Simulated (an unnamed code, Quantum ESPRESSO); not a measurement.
# The work function of Sr(100), 5 layers, one monolayer of Mg on top sites, level by level, part 4 of 5

How much energy does it take to lift an electron out of Sr(100), 5 layers, one monolayer of Mg on top sites, and how far do the settings matter?

Quantum ESPRESSO 7.5; plane-wave DFT, PBE, GBRV ultrasoft pseudopotentials; geometry and cross-check by the unnamed code with PAW datasets.

So far. Step 8 (Self-consistent run: open boundaries by the effective …): The upper level is 3.120 eV against 3.119 eV from the periodic run.

## Step 9: SCF with pw.x: PBE, SG15 norm-conserving

Next, another level on the same atoms.

Level of this step: plane-wave DFT, PBE, SG15 norm-conserving pseudopotentials (Quantum ESPRESSO 7.5).

sg15-pbe.in reads:

```
&control
  prefix = 'sg15-pbe'
  outdir = './out'
  pseudo_dir = './pseudo'
  calculation = 'scf'
  tprnfor = .true.
/
&system
  ibrav = 0
  nat = 6
  ntyp = 2
  ecutwfc = 60
  ecutrho = 240
  occupations = 'smearing'
  smearing = 'mv'
  degauss = 0.02
  assume_isolated = 'esm'
  esm_bc = 'bc1'
/
&electrons
  conv_thr = 1e-07
  mixing_beta = 0.4
  electron_maxstep = 120
  mixing_mode = 'local-TF'
/
ATOMIC_SPECIES
  Sr  87.6200  Sr_ONCV_PBE-1.2.upf
  Mg  24.3050  Mg_ONCV_PBE-1.2.upf
CELL_PARAMETERS angstrom
  4.29920922960000 0.00000000000000 0.00000000000000
  0.00000000000000 4.29920922960000 0.00000000000000
  0.00000000000000 0.00000000000000 31.16000000000000
ATOMIC_POSITIONS crystal
  Sr  0.000000000000 0.000000000000 -0.251330644979
  Sr  0.500000000000 0.500000000000 -0.153769669379
  Sr  0.000000000000 0.000000000000 -0.056208693779
  Sr  0.500000000000 0.500000000000 0.040099471474
  Sr  0.000000000000 0.000000000000 0.136731861485
  Mg  0.000000000000 0.000000000000 0.251330644979
K_POINTS automatic
  6 6 1 0 0 0
```

The run is started by

```console
$ OMP_NUM_THREADS=1 mpirun -n 4 pw.x -nk 2 -in sg15-pbe.in > sg15-pbe.out
```

The program printed:

```text
[banner, memory and clock lines left out]
Program PWSCF v.7.5 starts

          URL

     Message from routine setup:
     using ibrav=0 with symmetry is DISCOURAGED, use correct ibrav instead

     bravais-lattice index     =            0
     lattice parameter (alat)  =       8.1243  a.u.
     unit-cell volume          =    3886.6122 (a.u.)^3
     number of atoms/cell      =            6
     number of atomic types    =            2
     number of electrons       =        60.00
     number of Kohn-Sham states=           36
     kinetic-energy cutoff     =      60.0000  Ry
     charge density cutoff     =     240.0000  Ry
     scf convergence threshold =      1.0E-07
     mixing beta               =       0.4000
     number of iterations used =            8  local-TF  mixing
     Exchange-correlation= PBE
                           (   1   4   3   4   0   0   0)

     Effective Screening Medium Method
     Boundary Conditions: Vacuum-Slab-Vacuum
     total charge in unit cell        =   0.0000
     grid points for fit at edges     =        4

     celldm(1)=   8.124328  celldm(2)=   0.000000  celldm(3)=   0.000000
     celldm(4)=   0.000000  celldm(5)=   0.000000  celldm(6)=   0.000000

     crystal axes: (cart. coord. in units of alat)
               a(1) = (   1.000000   0.000000   0.000000 )
               a(2) = (   0.000000   1.000000   0.000000 )
               a(3) = (   0.000000   0.000000   7.247845 )

     reciprocal axes: (cart. coord. in units 2 pi/alat)
               b(1) = (  1.000000  0.000000  0.000000 )
               b(2) = (  0.000000  1.000000  0.000000 )
               b(3) = (  0.000000  0.000000  0.137972 )

     PseudoPot. # 1 for Sr read from file:
     ./pseudo/Sr_ONCV_PBE-1.2.upf
     Pseudo is Norm-conserving, Zval = 10.0
     Generated using ONCVPSP code by D. R. Hamann
     Using radial grid of  602 points,  6 beta functions with:
                l(1) =   0
                l(2) =   0
                l(3) =   1
                l(4) =   1
                l(5) =   2
                l(6) =   2

     PseudoPot. # 2 for Mg read from file:
     ./pseudo/Mg_ONCV_PBE-1.2.upf
     Pseudo is Norm-conserving, Zval = 10.0
     Generated using ONCVPSP code by D. R. Hamann
     Using radial grid of  602 points,  4 beta functions with:
                l(1) =   0
                l(2) =   0
                l(3) =   1
                l(4) =   1

     atomic species   valence    mass     pseudopotential
     Sr               10.00    87.62000     Sr( 1.00)
     Mg               10.00    24.30500     Mg( 1.00)

      8 Sym. Ops. (no inversion) found

   Cartesian axes

     site n.     atom                  positions (alat units)
         1        Sr     tau(   1) = (   0.0000000   0.0000000  -1.8216054  )
         2        Sr     tau(   2) = (   0.5000000   0.5000000  -1.1144987  )
[...]
estimated scf accuracy    <      62.82614995 Ry

[... 98 further iterations ...]
     iteration #111     ecut=    60.00 Ry     beta= 0.40
     Davidson diagonalization with overlap
     ethr =  5.74E-09,  avg # of iterations =  1.4

     negative rho (up, down):  1.233E-07 0.000E+00

     total energy              =    -419.87513272 Ry
     estimated scf accuracy    <       0.00000223 Ry

     iteration #112     ecut=    60.00 Ry     beta= 0.40
     Davidson diagonalization with overlap
     ethr =  3.72E-09,  avg # of iterations =  5.5

     negative rho (up, down):  2.129E-06 0.000E+00

     total energy              =    -419.87509818 Ry
     estimated scf accuracy    <       0.00000060 Ry

     iteration #113     ecut=    60.00 Ry     beta= 0.40
     Davidson diagonalization with overlap
     c_bands:  3 eigenvalues not converged
     ethr =  1.00E-09,  avg # of iterations = 19.0

     total energy              =    -419.87510828 Ry
     estimated scf accuracy    <       0.00000043 Ry

     iteration #114     ecut=    60.00 Ry     beta= 0.40
     Davidson diagonalization with overlap
     c_bands:  1 eigenvalues not converged
     ethr =  7.23E-10,  avg # of iterations =  3.4

     total energy              =    -419.87510679 Ry
     estimated scf accuracy    <       0.00000027 Ry

     iteration #115     ecut=    60.00 Ry     beta= 0.40
     Davidson diagonalization with overlap
     ethr =  4.47E-10,  avg # of iterations =  1.8

     total energy              =    -419.87511157 Ry
     estimated scf accuracy    <       0.00000028 Ry

     iteration #116     ecut=    60.00 Ry     beta= 0.40
     Davidson diagonalization with overlap
     ethr =  4.47E-10,  avg # of iterations =  3.8

     total energy              =    -419.87511256 Ry
     estimated scf accuracy    <       0.00000016 Ry

     iteration #117     ecut=    60.00 Ry     beta= 0.40
     Davidson diagonalization with overlap
     ethr =  2.59E-10,  avg # of iterations = 11.5

     total energy              =    -419.87511398 Ry
     estimated scf accuracy    <       0.00000013 Ry

     iteration #118     ecut=    60.00 Ry     beta= 0.40
     Davidson diagonalization with overlap
     ethr =  2.20E-10,  avg # of iterations =  5.5

     total energy              =    -419.87511777 Ry
     estimated scf accuracy    <       0.00000015 Ry

     iteration #119     ecut=    60.00 Ry     beta= 0.40
     Davidson diagonalization with overlap
     ethr =  2.20E-10,  avg # of iterations =  4.6

     total energy              =    -419.87511572 Ry
     estimated scf accuracy    <       0.00000011 Ry

     iteration #120     ecut=    60.00 Ry     beta= 0.40
     Davidson diagonalization with overlap
     c_bands:  1 eigenvalues not converged
     ethr =  1.82E-10,  avg # of iterations = 13.6

     total energy              =    -419.87510465 Ry
     estimated scf accuracy    <       0.00000011 Ry

     End of self-consistent calculation

     convergence NOT achieved after 120 iterations: stopping

     XML data file, charge density

Note: The following floating-point exceptions are signalling: IEEE_DIVIDE_BY_ZERO IEEE_UNDERFLOW_FLAG
Note: The following floating-point exceptions are signalling: IEEE_DIVIDE_BY_ZERO IEEE_UNDERFLOW_FLAG
Note: The following floating-point exceptions are signalling: IEEE_DIVIDE_BY_ZERO IEEE_UNDERFLOW_FLAG
Note: The following floating-point exceptions are signalling: IEEE_DIVIDE_BY_ZERO IEEE_UNDERFLOW_FLAG
```

The run ended without convergence. The estimated SCF accuracy went from 59.6 Ry in the first cycle kept to 1.1e-07 Ry at best and 1.1e-07 Ry in the last.

More iterations help only where the error still falls; otherwise the mixing, the start or the set-up has to change.

## Step 10: SCF with pw.x: vdW-DF-cx, GBRV ultrasoft

Level of this step: plane-wave DFT, vdW-DF-cx, GBRV ultrasoft pseudopotentials made under PBE (Quantum ESPRESSO 7.5). input_dft overrides the functional of the files.

gbrv-vdw-df-cx.in is the input of step 9 with these lines changed:

```diff
@@ -1,3 +1,3 @@
 &control
-  prefix = 'sg15-pbe'
+  prefix = 'gbrv-vdw-df-cx'
   outdir = './out'
@@ -11,4 +11,5 @@
   ntyp = 2
-  ecutwfc = 60
-  ecutrho = 240
+  ecutwfc = 40
+  ecutrho = 200
+  input_dft = 'vdw-df-cx'
   occupations = 'smearing'
@@ -26,4 +27,4 @@
 ATOMIC_SPECIES
-  Sr  87.6200  Sr_ONCV_PBE-1.2.upf
-  Mg  24.3050  Mg_ONCV_PBE-1.2.upf
+  Sr  87.6200  sr_pbe_v1.uspp.F.UPF
+  Mg  24.3050  mg_pbe_v1.4.uspp.F.UPF
 CELL_PARAMETERS angstrom
```

The run is started by

```console
$ OMP_NUM_THREADS=1 mpirun -n 4 pw.x -nk 2 -in gbrv-vdw-df-cx.in > gbrv-vdw-df-cx.out
```

The program printed:

```text
[banner, memory and clock lines left out]
Program PWSCF v.7.5 starts
[citation notice left out]

[...]
Message from routine setup:
[...]
bravais-lattice index     =            0
     lattice parameter (alat)  =       8.1243  a.u.
     unit-cell volume          =    3886.6122 (a.u.)^3
     number of atoms/cell      =            6
     number of atomic types    =            2
     number of electrons       =        60.00
     number of Kohn-Sham states=           36
     kinetic-energy cutoff     =      40.0000  Ry
     charge density cutoff     =     200.0000  Ry
     scf convergence threshold =      1.0E-07
     mixing beta               =       0.4000
     number of iterations used =            8  local-TF  mixing
     Exchange-correlation= VDW-DF-CX
                           (   1   4  27   0   1   0   0)

     Effective Screening Medium Method
     Boundary Conditions: Vacuum-Slab-Vacuum
     total charge in unit cell        =   0.0000
     grid points for fit at edges     =        4

[...]
PseudoPot. # 1 for Sr read from file:
     ./pseudo/sr_pbe_v1.uspp.F.UPF
     Pseudo is Ultrasoft + core correction, Zval = 10.0
     Generated by new atomic code, or converted to UPF format
     Using radial grid of  883 points,  6 beta functions with:
                l(1) =   0
                l(2) =   0
                l(3) =   1
                l(4) =   1
                l(5) =   2
                l(6) =   2
     Q(r) pseudized with  6 coefficients,  rinner =    1.400   1.400   1.400
                                                       1.400   1.400

     PseudoPot. # 2 for Mg read from file:
     ./pseudo/mg_pbe_v1.4.uspp.F.UPF
     Pseudo is Ultrasoft, Zval = 10.0
     Generated by new atomic code, or converted to UPF format
     Using radial grid of  821 points,  7 beta functions with:
                l(1) =   0
                l(2) =   0
                l(3) =   0
                l(4) =   1
                l(5) =   1
                l(6) =   2
                l(7) =   2
     Q(r) pseudized with  8 coefficients,  rinner =    1.200   1.200   1.200
                                                       1.200   1.200

     atomic species   valence    mass     pseudopotential
     Sr               10.00    87.62000     Sr( 1.00)
     Mg               10.00    24.30500     Mg( 1.00)

      8 Sym. Ops. (no inversion) found

[...]
number of k points=    10  Marzari-Vanderbilt smearing, width (Ry)=  0.0200
[...]
Dense  grid:   185601 G-vectors     FFT dimensions: (  40,  40, 270)

     Smooth grid:   132889 G-vectors     FFT dimensions: (  36,  36, 240)

     Initial potential from superposition of free atoms

     starting charge      59.5315, renormalised to      60.0000

     negative rho (up, down):  3.122E-01 0.000E+00

     %%%%%%%%%%%%%%%%%%%%%%%%%%%%%%%%%%%%%%%%%%%%%%%%%%%%%%%%%%%%%%%%%%%%%%%%
     %                                                                      %
     % You are using vdW-DF, which was implemented by the Thonhauser group. %
     % possible and the two reviews that describe the various versions:     %
     %                                                                      %
     %                                                                      %
     % If you are calculating stress with vdW-DF, please also cite:         %
     %                                                                      %
     %                                                                      %
     %%%%%%%%%%%%%%%%%%%%%%%%%%%%%%%%%%%%%%%%%%%%%%%%%%%%%%%%%%%%%%%%%%%%%%%%

     %%%%%%%%%%%%%%%%%%%%%%%%%%%%%%%%%%%%%%%%%%%%%%%%%%%%%%%%%%%%%%%%%%%%%%%%
     %                                                                      %
     %  vdW-DF NEWS:                                                        %
     %                                                                      %
     %  * vdW-DF3 is now available. DOI: 10.1021/acs.jctc.0c00471           %
     %    use with input_dft = 'vdW-DF3-opt1' or 'vdW-DF3-opt2'             %
     %                                                                      %
     %  * Unscreened and range-separated hybrid vdW-DF-cx functionals       %
     %    DOI: 10.1063/1.4986522 and 10.1088/1361-648X/ac2ad2               %
     %    use with input_dft = 'vdW-DF-cx0'    and 'vdW-DF-ahcx'            %
     %  * Unscreened and range-separated hybrid vdW-DF2-b86r functionals    %
     %    DOI: 10.1063/1.4986522 and DOI: 10.1103/PhysRevX.12.041003        %
     %    use with input_dft = 'vdW-DF2-br0' and 'vdW-DF2-ahbr'             %
     %                                                                      %
     %%%%%%%%%%%%%%%%%%%%%%%%%%%%%%%%%%%%%%%%%%%%%%%%%%%%%%%%%%%%%%%%%%%%%%%%

     Starting wfcs are   70 randomized atomic wfcs

     Self-consistent Calculation

     iteration #  1     ecut=    40.00 Ry     beta= 0.40
     Davidson diagonalization with overlap
     c_bands:  1 eigenvalues not converged
     ethr =  1.00E-02,  avg # of iterations = 14.1

     negative rho (up, down):  3.318E-01 0.000E+00

     total energy              =    -479.09402922 Ry
     estimated scf accuracy    <      79.61983513 Ry

     iteration #  2     ecut=    40.00 Ry     beta= 0.40
[...]
negative rho (up, down):  8.325E-01 0.000E+00

[...]
total energy              =    -461.63543353 Ry
     estimated scf accuracy    <      72.13269117 Ry

     iteration #  3     ecut=    40.00 Ry     beta= 0.40
[...]
c_bands:  5 eigenvalues not converged
     c_bands:  5 eigenvalues not converged
     c_bands:  1 eigenvalues not converged
[...]
negative rho (up, down):  4.946E-01 0.000E+00

[...]
total energy              =    -476.29349901 Ry
     estimated scf accuracy    <      40.86312771 Ry

     iteration #  4     ecut=    40.00 Ry     beta= 0.40
[...]
negative rho (up, down):  4.404E-01 0.000E+00

[...]
total energy              =    -475.53403052 Ry
     estimated scf accuracy    <      29.01178133 Ry

     iteration #  5     ecut=    40.00 Ry     beta= 0.40
[...]
negative rho (up, down):  3.917E-01 0.000E+00

[...]
total energy              =    -474.58028118 Ry
     estimated scf accuracy    <      25.95196502 Ry

     iteration #  6     ecut=    40.00 Ry     beta= 0.40
[...]
negative rho (up, down):  3.675E-01 0.000E+00

[...]
total energy              =    -473.45622441 Ry
     estimated scf accuracy    <      24.54184199 Ry

[...]
iteration # 89     ecut=    40.00 Ry     beta= 0.40
[...]
negative rho (up, down):  3.228E-01 0.000E+00

[...]
total energy              =    -475.49949930 Ry
     estimated scf accuracy    <       0.00000091 Ry

     iteration # 90     ecut=    40.00 Ry     beta= 0.40
[...]
negative rho (up, down):  3.229E-01 0.000E+00

[...]
total energy              =    -475.49948189 Ry
     estimated scf accuracy    <       0.00000237 Ry

     iteration # 91     ecut=    40.00 Ry     beta= 0.40
[...]
negative rho (up, down):  3.229E-01 0.000E+00

[...]
total energy              =    -475.49947617 Ry
     estimated scf accuracy    <       0.00000010 Ry

     iteration # 92     ecut=    40.00 Ry     beta= 0.40
[...]
c_bands:  1 eigenvalues not converged
     c_bands:  2 eigenvalues not converged
[...]
negative rho (up, down):  3.228E-01 0.000E+00

[...]
End of self-consistent calculation

          k = 0.0000 0.0000 0.0000 ( 16579 PWs)   bands (ev):

   -79.6236 -46.3826 -46.3684 -46.3684 -40.0223 -39.7412 -39.4601 -39.4267
   -39.3738 -22.0535 -21.9348 -21.9348 -21.7413 -21.6813 -21.6813 -21.5075
   -21.4224 -21.4224 -21.4182 -21.3714 -21.3714 -21.3548 -21.3243 -21.3243
    -6.3781  -6.1275  -5.7367  -5.1169  -4.3474  -3.7043  -2.5506  -2.4859
    -2.4518  -2.2363  -1.8491  -1.6140

          k = 0.0000 0.1667 0.0000 ( 16595 PWs)   bands (ev):

   -79.6236 -46.3826 -46.3685 -46.3684 -40.0213 -39.7402 -39.4589 -39.4258
   -39.3728 -22.0510 -21.9588 -21.9328 -21.7387 -21.7058 -21.6791 -21.5024
   -21.4587 -21.4183 -21.4075 -21.3969 -21.3706 -21.3544 -21.3440 -21.3234
    -6.1042  -5.8857  -5.4930  -4.8760  -4.1097  -3.4561  -2.4940  -2.4122
    -2.3478  -2.2650  -1.9279  -1.6838

[...]
the Fermi energy is    -2.8711 ev

!    total energy              =    -475.49948262 Ry
     estimated scf accuracy    <       0.00000009 Ry
     smearing contrib. (-TS)   =      -0.00330708 Ry
     internal energy E=F+TS    =    -475.49617554 Ry

     The total energy is F=E-TS. E is the sum of the following terms:
     one-electron contribution =    7682.51150069 Ry
     hartree contribution      =   -3857.08674369 Ry
     xc contribution           =    -106.72743543 Ry
     ewald contribution        =   -4194.19349712 Ry

     convergence has been achieved in  92 iterations

     negative rho (up, down):  3.228E-01 0.000E+00

     Forces acting on atoms (cartesian axes, Ry/au):

     atom    1 type  1   force =     0.00000000    0.00000000    0.00467558
     atom    2 type  1   force =     0.00000000    0.00000000   -0.00182741
     atom    3 type  1   force =     0.00000000    0.00000000   -0.00113082
     atom    4 type  1   force =     0.00000000    0.00000000   -0.00021963
     atom    5 type  1   force =     0.00000000    0.00000000   -0.00203404
     atom    6 type  2   force =     0.00000000    0.00000000    0.00057791

     Total force =     0.005568     Total SCF correction =     0.001479
     SCF correction compared to forces is large: reduce conv_thr to get better values

[...]
```

Read from the output:

- free energy: -6469.5000 eV
- Fermi energy: -2.871 eV
- vacuum line at the lower end of the cell, over the Fermi level: 2.603 eV
- vacuum line at the upper end of the cell, over the Fermi level: 3.139 eV

The potential energy, planar mean oscillates, so the rows of the table below give means over windows of 3.06 Å about each position, cut where the curve ends. Its maxima inside the range that stand out by 2 % of the span (Å: eV): -6.3: 0.826, -3.2: 0.770, -0.2: 0.715, 2.8: 0.827, 6.3: 2.50. Its minima: -7.8: -12.6, -4.8: -12.1, -1.7: -12.2, 1.3: -12.1, 4.3: -12.5, 7.8: -4.08.

Electrostatic potential energy of an electron; zero at the Fermi level. Potential energy, planar mean against z; means over each step:

```tsv
z (Å)	potential energy, planar mean (eV)
-14.05	2.60
-10.99	2.34
-7.93	-4.14
-4.87	-3.88
-1.81	-3.95
1.25	-3.88
4.31	-3.95
7.37	-0.0239
10.43	2.86
13.49	3.14
```

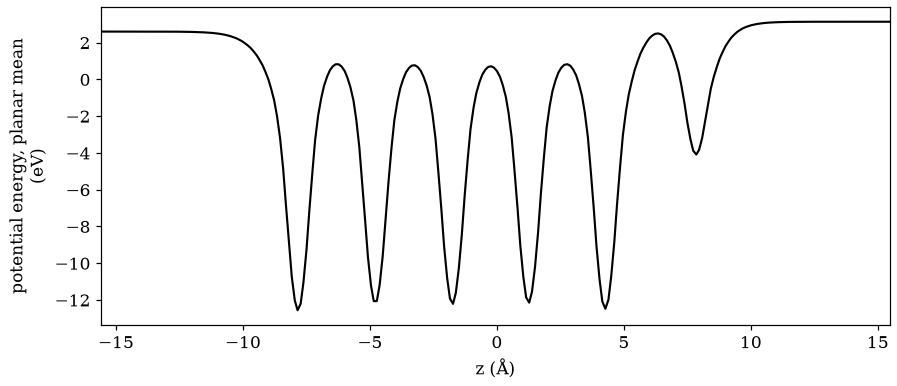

Potential energy, planar mean, plotted against z.

The upper face goes from 3.120 eV (PBE, GBRV) to 3.139 eV, a change of +0.018 eV.

(Continued in part 5 of 5.)

[Logs are printed without paths, hosts, clocks, repeated set-up lines and the standing remarks that a program may print on its own settings, such as how far it seeks lower states.]

[Hosts, paths, dates, database ids (printed as entryN), source tags and the programs' standing remarks are cut or masked in the printed files.]

[Maps of the electrostatic potential energy from the unnamed code leave out the sawtooth potential of an applied field or a dipole correction, so their vacuum need not be flat; planar profiles and work functions include it.]
